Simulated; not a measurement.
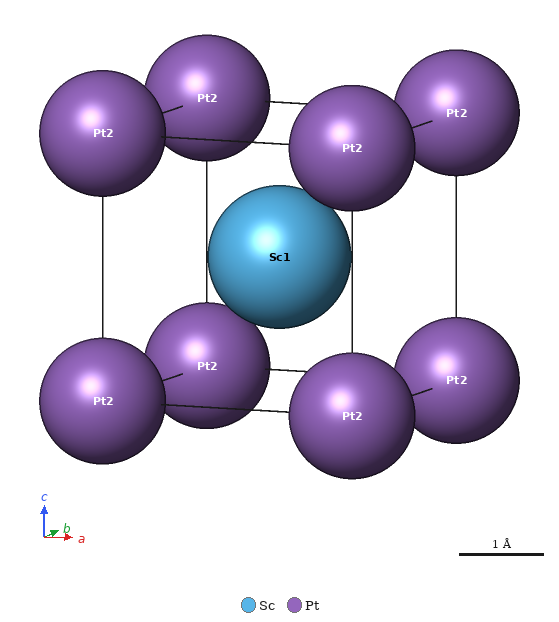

*The structure (spheres-only view of the cell of the calculation, seen slightly off an axis; atoms are numbered from 1 in the order of the input). An atom can appear more than once, as a periodic image.*

## Elastic-constant calculation, with input and output: ScPt (part 1 of 2)

- system: ScPt (Pm-3m, 2 atoms in the cell)
- method: DFT, LDA, plane waves, PAW, no spin polarisation

The structure derives from an entry of the Crystallography Open Database. Figures and captions count atoms from 1; the log counts them from 0 in places.

**Input file**
```yaml
crystal:
  lattice:
    - [3.22937138081, 0.0, 0.0]
    - [0.0, 3.22937138081, 0.0]
    - [0.0, 0.0, 3.22937138081]
  atoms:
    - { symbol: Sc, position: [0.5, 0.5, 0.5] }
    - { symbol: Pt, position: [0.0, 0.0, 0.0] }
kpoints:
  mp_grid: { grid: [9, 9, 9] }
scf:
  occupations: { method: fermi_dirac, width: 0.1 }
  eigensolver: { kind: davidson }
hamiltonian:
  xc: lda
  pseudopotentials: { kind: paw }
elastic:
  mode: relaxed_ion
  stencil: four_point
  amplitude: 0.008
basis:
  precision: f64
```

Launch command:
```bash
dft run input.yaml --threads 1 --pin off --max-ram 2560MiB --backend cpu --events-out ev --progress --plain --runs-dir out
```

**The program's output**
```
Engine: dft, x86_64-unknown-linux-gnu
Pseudopotentials: kind: paw
Pseudopotential: Sc, paw, valence charge 11, recommended cutoff 420 eV (normal), Sc.paw
Pseudopotential: Pt, paw, valence charge 18, recommended cutoff 420 eV (normal), Pt.paw
Functional definition: SPW92
  exchange = slater_x
  correlation = pw_c
Crystal: 2 atoms, lattice volume = 33.679 Å³
Basis set: ecut = 420 eV, 691 PW (Γ)
Bands: 19, of which v1, the nominal top of the filled ones, is band 15 counted from 1 (14 counted from 0)
Symmetry: 48 space group operations
Space group: Pm-3m (ITA 221), of the structure as read, at distance tolerance 3.2e-5 Å
k-points: 35 of 729
Non-local potential: Sc, projectors of the file, l = 0: 3, l = 1: 2, l = 2: 3, l = 3: 1
Non-local potential: Pt, projectors of the file, l = 0: 3, l = 1: 2, l = 2: 2, l = 3: 1
PAW form: soft (Blöchl's): semilocal exchange-correlation on the pseudo side does not see the compensation charge
PAW frozen core: Sc, regenerated for the run's functional, and the local potential with it (the file was generated under x = pbe(κ = 0.804, μ = 0.2195149727645171), c = pbe(β = 0.06672455060314922))
PAW frozen core: Pt, regenerated for the run's functional, and the local potential with it (the file was generated under x = pbe(κ = 0.804, μ = 0.2195149727645171), c = pbe(β = 0.06672455060314922))
PAW one-centre angular grid: Sc, 590 points (default); XC on 64 Gauss nodes
PAW one-centre angular grid: Pt, 590 points (default); XC on 64 Gauss nodes
Initial density: superposition of atomic densities (neutral atoms: chi_scale 0, normalization atom), corrected by the library's trained network
Initial wavefunctions: pseudopotential atomic-orbital guess
Functional: x = slater, c = lda
SCF iter   1: F=—  HF=-14336.508897 eV  |F-HF|=—  |Δ(HF+E_count)|=         —  Δρ=7.29e-3  dr2=1.45e-2  ethr=1.77e-3  ⟨swp⟩=4.9  Hψ=2498  notcnv=0
preconditioner: auto → none  [metal: Δε(μ)=0.067 eV  Ē_g=5.772 eV  σ=0.100 eV  W_gap=0.16  n_scr=6 (ndim 8)  ℏωp=23.1 eV  f_vac=0.000  D(μ)=1.13/eV (n_scr^D=6)  sad-step TF]
SCF iter   2: F=—  HF=-14336.506589 eV  |F-HF|=—  |Δ(HF+E_count)|=   2.31e-3  Δρ=4.06e-3  dr2=4.86e-3  ethr=5.00e-5  ⟨swp⟩=2.8  Hψ=1322  notcnv=0
iter 3 solved again at ethr=2.06e-7 eV; its pass at ethr=1.67e-5 eV (dr2=5.98e-5 eV) is discarded
SCF iter   3: F=—  HF=-14336.505670 eV  |F-HF|=—  |Δ(HF+E_count)|=   9.19e-4  Δρ=3.43e-4  dr2=6.51e-5  ethr=2.06e-7  ⟨swp⟩=3.8  Hψ=2858  notcnv=0
SCF iter   4: F=—  HF=-14336.505667 eV  |F-HF|=—  |Δ(HF+E_count)|=   2.41e-6  Δρ=3.90e-5  dr2=3.57e-7  ethr=2.06e-7  ⟨swp⟩=3.3  Hψ=1294  notcnv=0
SCF iter   5: F=—  HF=-14336.505667 eV  |F-HF|=—  |Δ(HF+E_count)|=   2.85e-7  Δρ=5.66e-6  dr2=4.21e-9  ethr=1.23e-9  ⟨swp⟩=4.4  Hψ=1710  notcnv=0
SCF iter   6: F=—  HF=-14336.505667 eV  |F-HF|=—  |Δ(HF+E_count)|=  5.78e-10  Δρ=1.46e-6  dr2=7.34e-10  ethr=1.45e-11  ⟨swp⟩=3.7  Hψ=1677  notcnv=0
SCF iter   7: F=—  HF=-14336.505667 eV  |F-HF|=—  |Δ(HF+E_count)|=  1.16e-10  Δρ=1.48e-7  dr2=1.10e-11  ethr=2.53e-12  ⟨swp⟩=3.0  Hψ=1395  notcnv=0
SCF iter   8: F=—  HF=-14336.505667 eV  |F-HF|=—  |Δ(HF+E_count)|=  7.28e-12  Δρ=2.24e-8  dr2=2.00e-13  ethr=1.00e-12  ⟨swp⟩=2.0  Hψ=1197  notcnv=0
SCF iter   9: F=-14336.505667 eV  HF=-14336.505667 eV  |F-HF|=3.64e-12  |Δ(HF+E_count)|=  3.64e-12  Δρ=3.91e-9  dr2=3.14e-15  ethr=1.00e-12  ⟨swp⟩=2.0  Hψ=1197  notcnv=0
SCF 1 converged in 9 iterations: F = -14336.505667 eV  dr2 = 3.14e-15
  Residual-converged pass: ⟨swp⟩=3.7  Hψ=1780  notcnv=0  max |occ|·‖R‖ = 1.0e-8 eV (tolerance 1.0e-8 eV)  dr2=2.21e-14  dr2_onsite=1.11e-15  max |Δocc| = 2.5e-9
  greatest PAW one-centre occupation: 1.000 electrons in one spin orbital (limit 2), on the Pt atom at site 1 (counted from 0), in its partial waves of l = 0
Crystal: 2 atoms, lattice volume = 33.140 Å³
Basis set: ecut = 420 eV, 627 PW (Γ)
Symmetry: 16 space group operations
k-points: 75 of 729
Initial density: handed on by an earlier stage of this run
Initial wavefunctions: those handed on with the density
iter 1 solved again at ethr=3.84e-5 eV; its pass at ethr=1.00e-1 eV (dr2=1.11e-2 eV) is discarded
SCF iter   1: F=—  HF=-14336.501421 eV  |F-HF|=—  |Δ(HF+E_count)|=         —  Δρ=4.57e-3  dr2=1.17e-2  ethr=3.84e-5  ⟨swp⟩=4.2  Hψ=7616  notcnv=0
preconditioner: auto → none  [metal: Δε(μ)=0.058 eV  Ē_g=5.832 eV  σ=0.100 eV  W_gap=0.14  n_scr=6 (ndim 8)  ℏωp=23.3 eV  f_vac=0.000  D(μ)=1.15/eV (n_scr^D=6)]
SCF iter   2: F=—  HF=-14336.499533 eV  |F-HF|=—  |Δ(HF+E_count)|=   1.89e-3  Δρ=1.66e-3  dr2=1.48e-3  ethr=3.84e-5  ⟨swp⟩=2.2  Hψ=2591  notcnv=0
iter 3 solved again at ethr=1.43e-7 eV; its pass at ethr=5.11e-6 eV (dr2=4.16e-5 eV) is discarded
SCF iter   3: F=—  HF=-14336.499304 eV  |F-HF|=—  |Δ(HF+E_count)|=   2.29e-4  Δρ=2.86e-4  dr2=3.67e-5  ethr=1.43e-7  ⟨swp⟩=2.9  Hψ=5578  notcnv=0
eigensolver tolerance schedule: the retry pair's looser diagonalisation over-reported the residual by 0.13 of it (diagonalisation noise at 0.14 of the residual, at the tolerance the schedule requests for it); recorded, not acted on — ethr = c·dr2/N_el stays at c = 1.0e-1
SCF iter   4: F=—  HF=-14336.499298 eV  |F-HF|=—  |Δ(HF+E_count)|=   5.94e-6  Δρ=5.87e-5  dr2=5.93e-7  ethr=1.27e-7  ⟨swp⟩=2.7  Hψ=2684  notcnv=0
SCF iter   5: F=—  HF=-14336.499299 eV  |F-HF|=—  |Δ(HF+E_count)|=   1.20e-7  Δρ=1.10e-5  dr2=3.20e-8  ethr=2.04e-9  ⟨swp⟩=4.2  Hψ=3463  notcnv=0
SCF iter   6: F=—  HF=-14336.499299 eV  |F-HF|=—  |Δ(HF+E_count)|=   9.91e-9  Δρ=2.34e-6  dr2=2.10e-9  ethr=1.10e-10  ⟨swp⟩=3.4  Hψ=3507  notcnv=0
SCF iter   7: F=—  HF=-14336.499299 eV  |F-HF|=—  |Δ(HF+E_count)|=  2.35e-10  Δρ=4.22e-7  dr2=2.37e-11  ethr=7.25e-12  ⟨swp⟩=3.3  Hψ=2835  notcnv=0
SCF iter   8: F=—  HF=-14336.499299 eV  |F-HF|=—  |Δ(HF+E_count)|=  1.64e-11  Δρ=4.88e-8  dr2=7.78e-13  ethr=1.00e-12  ⟨swp⟩=2.2  Hψ=2586  notcnv=0
SCF iter   9: F=-14336.499299 eV  HF=-14336.499299 eV  |F-HF|=5.46e-12  |Δ(HF+E_count)|=  1.46e-11  Δρ=1.58e-8  dr2=3.04e-14  ethr=1.00e-12  ⟨swp⟩=2.0  Hψ=2568  notcnv=0
SCF 2 converged in 9 iterations: F = -14336.499299 eV  dr2 = 3.04e-14
  Residual-converged pass: ⟨swp⟩=4.0  Hψ=4230  notcnv=0  max |occ|·‖R‖ = 9.4e-9 eV (tolerance 1.0e-8 eV)  dr2=5.79e-14  dr2_onsite=7.25e-15  max |Δocc| = 1.4e-8
Crystal: 2 atoms, lattice volume = 34.217 Å³
iter 1 solved again at ethr=4.02e-7 eV; its pass at ethr=1.00e-1 eV (dr2=1.16e-4 eV) is discarded
SCF iter   1: F=—  HF=-14336.500331 eV  |F-HF|=—  |Δ(HF+E_count)|=         —  Δρ=5.38e-4  dr2=1.22e-4  ethr=4.02e-7  ⟨swp⟩=4.1  Hψ=6020  notcnv=0
preconditioner: auto → none  [metal: Δε(μ)=0.016 eV  Ē_g=5.684 eV  σ=0.100 eV  W_gap=0.04  n_scr=6 (ndim 8)  ℏωp=22.9 eV  f_vac=0.000  D(μ)=1.10/eV (n_scr^D=6)]
SCF iter   2: F=—  HF=-14336.500302 eV  |F-HF|=—  |Δ(HF+E_count)|=   2.91e-5  Δρ=1.87e-4  dr2=1.47e-5  ethr=4.02e-7  ⟨swp⟩=2.6  Hψ=2644  notcnv=0
iter 3 solved again at ethr=1.22e-9 eV; its pass at ethr=5.06e-8 eV (dr2=3.53e-7 eV) is discarded
SCF iter   3: F=—  HF=-14336.500300 eV  |F-HF|=—  |Δ(HF+E_count)|=   1.90e-6  Δρ=3.56e-5  dr2=3.25e-7  ethr=1.22e-9  ⟨swp⟩=3.1  Hψ=5769  notcnv=0
SCF iter   4: F=—  HF=-14336.500300 eV  |F-HF|=—  |Δ(HF+E_count)|=   5.60e-9  Δρ=6.79e-6  dr2=6.15e-9  ethr=1.12e-9  ⟨swp⟩=2.9  Hψ=2700  notcnv=0
SCF iter   5: F=—  HF=-14336.500300 eV  |F-HF|=—  |Δ(HF+E_count)|=   2.98e-9  Δρ=8.18e-7  dr2=2.18e-10  ethr=2.12e-11  ⟨swp⟩=4.1  Hψ=3254  notcnv=0
SCF iter   6: F=—  HF=-14336.500300 eV  |F-HF|=—  |Δ(HF+E_count)|=  2.73e-11  Δρ=1.60e-7  dr2=1.10e-11  ethr=1.00e-12  ⟨swp⟩=3.4  Hψ=2953  notcnv=0
SCF iter   7: F=—  HF=-14336.500300 eV  |F-HF|=—  |Δ(HF+E_count)|=  1.82e-12  Δρ=4.00e-8  dr2=2.04e-13  ethr=1.00e-12  ⟨swp⟩=2.0  Hψ=2569  notcnv=0
iter 8 closing phase opened: the close's accurate solve read dr2=1.30e-13 eV against 1.00e-13 eV; the close is withheld, and while its budget lasts the loop goes on, solving accurately
SCF iter   8: F=-14336.500300 eV  HF=-14336.500300 eV  |F-HF|=3.64e-12  |Δ(HF+E_count)|=  3.64e-12  Δρ=9.13e-9  dr2=4.00e-14  ethr=1.00e-12  ⟨swp⟩=2.0  Hψ=6472  notcnv=0
SCF iter   9: F=—  HF=-14336.500300 eV  |F-HF|=—  |Δ(HF+E_count)|=  8.37e-11  Δρ=1.50e-8  dr2=1.30e-13  ethr=1.00e-12  ⟨swp⟩=1.0  Hψ=1425  notcnv=0
SCF iter  10: F=-14336.500300 eV  HF=-14336.500300 eV  |F-HF|=1.82e-12  |Δ(HF+E_count)|=  3.64e-12  Δρ=2.46e-9  dr2=1.76e-15  ethr=1.00e-12  ⟨swp⟩=3.0  Hψ=3440  notcnv=0
SCF 3 converged in 10 iterations: F = -14336.500300 eV  dr2 = 1.76e-15
  Residual-converged pass: the last iteration was solved by the pass's rule, and is the pass (adopted: true)  max |occ|·‖R‖ = 9.8e-9 eV (tolerance 1.0e-8 eV)  dr2=1.76e-15  dr2_onsite=1.00e-16
Crystal: 2 atoms, lattice volume = 33.948 Å³
SCF iter   1: F=—  HF=-14336.504466 eV  |F-HF|=—  |Δ(HF+E_count)|=         —  Δρ=4.15e-5  dr2=5.61e-8  ethr=1.19e-12 (applied; sched 1.00e-12)  ⟨swp⟩=8.4  Hψ=7921  notcnv=0
preconditioner: auto → none  [metal: Δε(μ)=0.033 eV  Ē_g=5.734 eV  σ=0.100 eV  W_gap=0.08  n_scr=6 (ndim 8)  ℏωp=23.0 eV  f_vac=0.000  D(μ)=1.10/eV (n_scr^D=6)]
SCF iter   2: F=—  HF=-14336.504466 eV  |F-HF|=—  |Δ(HF+E_count)|=   2.10e-7  Δρ=2.05e-5  dr2=7.86e-9  ethr=1.07e-12 (applied; sched 1.00e-12)  ⟨swp⟩=4.5  Hψ=4145  notcnv=0
SCF iter   3: F=—  HF=-14336.504466 eV  |F-HF|=—  |Δ(HF+E_count)|=   6.96e-8  Δρ=3.30e-6  dr2=3.73e-10  ethr=1.08e-12 (applied; sched 1.00e-12)  ⟨swp⟩=4.4  Hψ=3992  notcnv=0
SCF iter   4: F=—  HF=-14336.504466 eV  |F-HF|=—  |Δ(HF+E_count)|=   1.71e-9  Δρ=4.74e-7  dr2=4.23e-12  ethr=1.00e-12  ⟨swp⟩=3.0  Hψ=2986  notcnv=0
SCF iter   5: F=—  HF=-14336.504466 eV  |F-HF|=—  |Δ(HF+E_count)|=  4.18e-11  Δρ=4.28e-8  dr2=1.13e-13  ethr=1.00e-12  ⟨swp⟩=2.0  Hψ=2568  notcnv=0
SCF iter   6: F=-14336.504466 eV  HF=-14336.504466 eV  |F-HF|=0.00e0  |Δ(HF+E_count)|=  1.82e-12  Δρ=5.32e-9  dr2=3.38e-15  ethr=1.00e-12  ⟨swp⟩=2.0  Hψ=2568  notcnv=0
SCF 4 converged in 6 iterations: F = -14336.504466 eV  dr2 = 3.38e-15
  Residual-converged pass: ⟨swp⟩=3.2  Hψ=3607  notcnv=0  max |occ|·‖R‖ = 1.0e-8 eV (tolerance 1.0e-8 eV)  dr2=7.16e-15  dr2_onsite=9.37e-16  max |Δocc| = 9.0e-11
Crystal: 2 atoms, lattice volume = 33.409 Å³
Basis set: ecut = 420 eV, 651 PW (Γ)
SCF iter   1: F=—  HF=-14336.503933 eV  |F-HF|=—  |Δ(HF+E_count)|=         —  Δρ=2.40e-5  dr2=5.86e-8  ethr=1.30e-12 (applied; sched 1.00e-12)  ⟨swp⟩=8.6  Hψ=8296  notcnv=0
preconditioner: auto → none  [metal: Δε(μ)=0.031 eV  Ē_g=5.830 eV  σ=0.100 eV  W_gap=0.08  n_scr=6 (ndim 8)  ℏωp=23.2 eV  f_vac=0.000  D(μ)=1.11/eV (n_scr^D=6)]
SCF iter   2: F=—  HF=-14336.503933 eV  |F-HF|=—  |Δ(HF+E_count)|=   4.92e-8  Δρ=1.14e-5  dr2=6.93e-9  ethr=1.10e-12 (applied; sched 1.00e-12)  ⟨swp⟩=4.6  Hψ=4253  notcnv=0
SCF iter   3: F=—  HF=-14336.503933 eV  |F-HF|=—  |Δ(HF+E_count)|=   1.74e-8  Δρ=2.47e-6  dr2=3.10e-10  ethr=1.08e-12 (applied; sched 1.00e-12)  ⟨swp⟩=4.4  Hψ=3993  notcnv=0
SCF iter   4: F=—  HF=-14336.503933 eV  |F-HF|=—  |Δ(HF+E_count)|=  8.75e-10  Δρ=3.78e-7  dr2=3.10e-12  ethr=1.00e-12  ⟨swp⟩=2.9  Hψ=2691  notcnv=0
SCF iter   5: F=—  HF=-14336.503933 eV  |F-HF|=—  |Δ(HF+E_count)|=  1.82e-11  Δρ=6.42e-8  dr2=1.74e-13  ethr=1.00e-12  ⟨swp⟩=2.0  Hψ=2567  notcnv=0
SCF iter   6: F=-14336.503933 eV  HF=-14336.503933 eV  |F-HF|=0.00e0  |Δ(HF+E_count)|=  7.28e-12  Δρ=8.37e-9  dr2=3.35e-14  ethr=1.00e-12  ⟨swp⟩=2.0  Hψ=2567  notcnv=0
SCF 5 converged in 6 iterations: F = -14336.503933 eV  dr2 = 3.35e-14
  Residual-converged pass: ⟨swp⟩=3.6  Hψ=3632  notcnv=0  max |occ|·‖R‖ = 1.0e-8 eV (tolerance 1.0e-8 eV)  dr2=7.70e-14  dr2_onsite=3.62e-15  max |Δocc| = 4.7e-10
Crystal: 2 atoms, lattice volume = 33.676 Å³
Basis set: ecut = 420 eV, 663 PW (Γ)
Symmetry: 8 space group operations
k-points: 125 of 729
iter 1 solved again at ethr=7.22e-7 eV; its pass at ethr=1.00e-1 eV (dr2=2.09e-4 eV) is discarded
```

Cost: the run behind this (2 atoms in its input) took 29 s of wall time on one thread of Intel Xeon Platinum 8488C (Sapphire Rapids), with a peak memory of 0.41 GiB. The host was shared, and the program was a development build.
